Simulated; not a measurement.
# A series of single points on ZnCu

System: ZnCu (Pm-3m, 2 atoms in the cell).
Method: DFT, PBEsol, PAW with the program's default frozen-core files, scalar-relativistic; elastic constants from stresses of strained cells, no spin polarisation.

The 7 runs differ only in the geometry, by an even scaling of the cell at fixed fractional positions. The structure derives from an entry of the Crystallography Open Database.

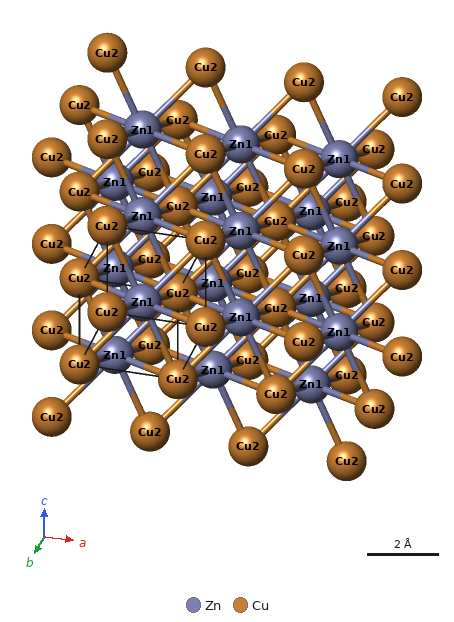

Figure 1. The structure of run 4 (ball-and-stick view of the cell of the calculation, repeated 3 × 2 × 3, seen at an oblique angle; atoms are numbered from 1 in the order of the input).

**Input of run 4**
```yaml
crystal:
  lattice:
    - [2.88217023272, 0.0, 0.0]
    - [0.0, 2.88217023272, 0.0]
    - [0.0, 0.0, 2.88217023272]
  atoms:
    - { symbol: Zn, position: [0.5, 0.5, 0.5] }
    - { symbol: Cu, position: [0.0, 0.0, 0.0] }
kpoints:
  mp_grid: { grid: [16, 16, 16] }
scf:
  occupations: { method: fermi_dirac, width: 0.1 }
hamiltonian:
  xc: pbesol
  pseudopotentials: { kind: paw }
elastic:
  mode: relaxed_ion
  stencil: two_point
  amplitude: 0.005
```

Command:
```bash
dft run input.yaml --threads 1 --pin off --max-ram 3072MiB --backend cpu --events-out ev --progress --plain --runs-dir out
```

Run 6 differs from it as follows:
```diff
-    - [2.88217023272, 0.0, 0.0]
-    - [0.0, 2.88217023272, 0.0]
-    - [0.0, 0.0, 2.88217023272]
+    - [2.90156017827, 0.0, 0.0]
+    - [0.0, 2.90156017827, 0.0]
+    - [0.0, 0.0, 2.90156017827]
```

**Results, with one run withheld**

```tsv
run	volume per atom (Å³)	free energy per atom, from the lowest run given (meV)	pressure (GPa)
1	11.267	44.35	14.97
2	11.557	21.87	10.00
3	11.753	11.47	7.00
4	11.971	4.04	4.01
5	12.128	1.08	2.03
6	12.214	?	?
7	12.302	0.00	0.01
```

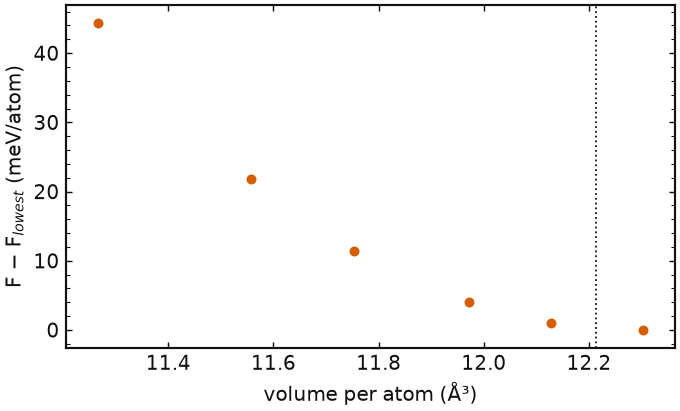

Figure 2. Free energy per atom of the runs given; the dotted line marks run 6.

Estimate the energy of run 6 from the others.

A cubic polynomial in V^(−2/3) (the Birch–Murnaghan form), fitted to the 6 runs given, misses them by at most 0.02 meV per atom. With x = V^(−2/3) − 0.19271 Å⁻², it reads F = 8.7283 + 3470.7 x + 3.4902e+05 x² + 7.9211e+05 x³ (meV per atom). At run 6 it gives 0.27 meV per atom, and the run itself gives 0.27. The slope of the fit gives a pressure −dF/dV of 1.00 GPa there, and the run prints 1.01 GPa. The fit has no minimum inside this range.

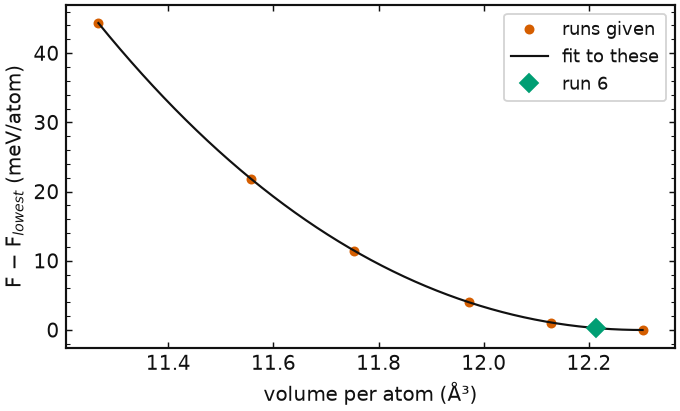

Figure 3. The fit and the withheld run.

**Output, shortened to warnings, some set-up lines, iterations and results (run 6)**
```
Basis set: ecut = 420 eV, 461 PW (Γ), exchange–correlation on 40×40×40 points (8 copies of the dense FFT grid, shifted against one another)
Symmetry: 48 space group operations
k-points: 165 of 4096
Initial density: superposition of atomic densities (neutral atoms: chi_scale 0, normalization atom), corrected by the library's trained network
[...]
SCF iter   1: F=—  HF=-9869.895405 eV  |F-HF|=—  |Δ(HF+E_count)|=         —  Δρ=1.39e-2  dr2=2.55e-2  ethr=1.77e-3  ⟨swp⟩=5.3  Hψ=14004  notcnv=0
SCF iter   2: F=—  HF=-9869.890383 eV  |F-HF|=—  |Δ(HF+E_count)|=   5.02e-3  Δρ=2.82e-3  dr2=1.25e-3  ethr=8.22e-5  ⟨swp⟩=2.1  Hψ=6266  notcnv=0  defer=23
SCF iter   3: F=—  HF=-9869.890068 eV  |F-HF|=—  |Δ(HF+E_count)|=   3.14e-4  Δρ=1.02e-3  dr2=1.41e-4  ethr=4.03e-6  ⟨swp⟩=1.1  Hψ=3354  notcnv=0  defer=23
SCF iter   4: F=—  HF=-9869.890021 eV  |F-HF|=—  |Δ(HF+E_count)|=   4.75e-5  Δρ=1.59e-4  dr2=3.22e-6  ethr=4.55e-7  ⟨swp⟩=2.5  Hψ=5217  notcnv=0  defer=23
SCF iter   5: F=—  HF=-9869.890009 eV  |F-HF|=—  |Δ(HF+E_count)|=   1.20e-5  Δρ=4.86e-5  dr2=2.73e-7  ethr=1.04e-8  ⟨swp⟩=2.0  Hψ=5108  notcnv=0  defer=23
[... 33 lines ...]
SCF iter   4: F=—  HF=-9869.889824 eV  |F-HF|=—  |Δ(HF+E_count)|=  2.36e-10  Δρ=2.65e-7  dr2=5.09e-12  ethr=2.18e-12  ⟨swp⟩=2.0  Hψ=21486  notcnv=0  defer=3
SCF iter   5: F=—  HF=-9869.889824 eV  |F-HF|=—  |Δ(HF+E_count)|=  5.46e-12  Δρ=1.38e-7  dr2=1.60e-12  ethr=1.00e-12  ⟨swp⟩=5.1  Hψ=55155  notcnv=0
SCF iter   6: F=—  HF=-9869.889824 eV  |F-HF|=—  |Δ(HF+E_count)|=  1.82e-12  Δρ=5.04e-8  dr2=3.35e-13  ethr=5.15e-15 (applied; sched 1.00e-12)  ⟨swp⟩=2.0  Hψ=20515  notcnv=0  …
SCF iter   7: F=-9869.889824 eV  HF=-9869.889824 eV  |F-HF|=1.82e-12  |Δ(HF+E_count)|=  1.82e-12  Δρ=3.62e-9  dr2=1.51e-15  ethr=1.00e-12  ⟨swp⟩=4.2  Hψ=46483  notcnv=0
SCF 5 converged in 7 iterations: F = -9869.889824 eV  dr2 = 1.51e-15
SCF converged after 9 iterations
Free energy (F): -9869.890009 eV
Harris-Foulkes:  -9869.890009 eV  (|F-HF|=0.00e0)
Internal energy: -9869.873567 eV  (E = F + TS)
E sigma→0 (E₀):  -9869.881788 eV
Entropy (-TS):   -0.016442 eV (-8.221 meV/atom)
Fermi energy:    15.183560 eV
--- Per-component energies (eV) ---
  E_band       = -299.041279
  E_kinetic    = 433.068206
  E_local      = -5683.104285  (includes V_loc(G=0)·N_el)
  E_nonlocal   = 1003.492308
  E_hartree    = 2479.090046
  E_xc         = -226.563667
  E_vxc        = -170.314348  (∫ρ·V_xc dr)
  E_paw        = -3414.084279  (= ΣΔE_a)
  E_vpaw       = -840.363068  (= ΣTr[D̂ρ^β])
  E_aug_tail   = -0.000184  (compensation charges beyond the density's cutoff)
  E_ewald      = -4462.775269
  E_core_change = 1.003557  (= ΣΔE_core)
  E_smearing   = -0.016442  (= −TS)
  E_closure    = 0.000000  (closes the sum)
  Σ components = -9869.890009   (vs F -9869.890009, Δ=0.00e0)
--- Forces (eV/Å), atoms counted from 1 ---
  atom   1  Zn     0.00000000    -0.00000000     0.00000000
  atom   2  Cu    -0.00000000     0.00000000     0.00000000
  max |Σ_I F_I| component: 3.73e-29 eV/Å
--- Stress (GPa, compression-positive) ---
        1.008303      -0.000000      -0.000000
       -0.000000       1.008303      -0.000000
        0.000000       0.000000       1.008303
  P = ⅓ Tr σ = 1.0083 GPa (10.083 kbar)
--- Elastic constants: 2 strain directions × 2 members + reference (group order 48) ---
  dense FFT box of the reference and of every strained cell: 20×20×20
  strains applied: 11, 23; error gains: componentwise 1.00 (the most a stress slope's error grows in a printed constant), spectral 1.73 (1 for all six strains in a standard setting)
  C = ∂σ_k/∂η_j (tension-positive GPa; Voigt order 11 22 33 23 13 12):
       142.670    141.614    141.614     -0.000     -0.000     -0.000
       141.614    142.670    141.614     -0.000     -0.000     -0.000
       141.614    141.614    142.670     -0.000     -0.000     -0.000
         0.000     -0.000      0.000     96.708     -0.000      0.000
         0.000     -0.000     -0.000      0.000     96.708      0.000
        -0.000      0.000     -0.000      0.000      0.000     96.708
  reference stress σ⁰ (GPa):     -1.008     -1.008     -1.008      0.000      0.000      0.000
  C* (energy form; C + prestress term) asymmetry max|C*_kj − C*_jk| = 5.684e-14 GPa — a small one proves nothing (zero by symmetry where the batch's group is 432, −43m or m−3m); a large one is finite-difference/SCF noise where every solve meets its electron count
  moduli (Voigt/Reuss/Hill, GPa): K = 141.97/141.97/141.97   G = 58.24/1.31/29.77   E = 83.48   ν = 0.402
  mechanically stable: yes (min eigenvalue of sym C = 1.06 GPa)
[...]
```

Run times: 7 timed runs behind this (PBEsol elastic-constant; inputs of 2 atoms) needed 54 to 59 s of wall time each (median 56 s), on one thread of Arm Neoverse V2. The hosts were shared, and the program was a development build.
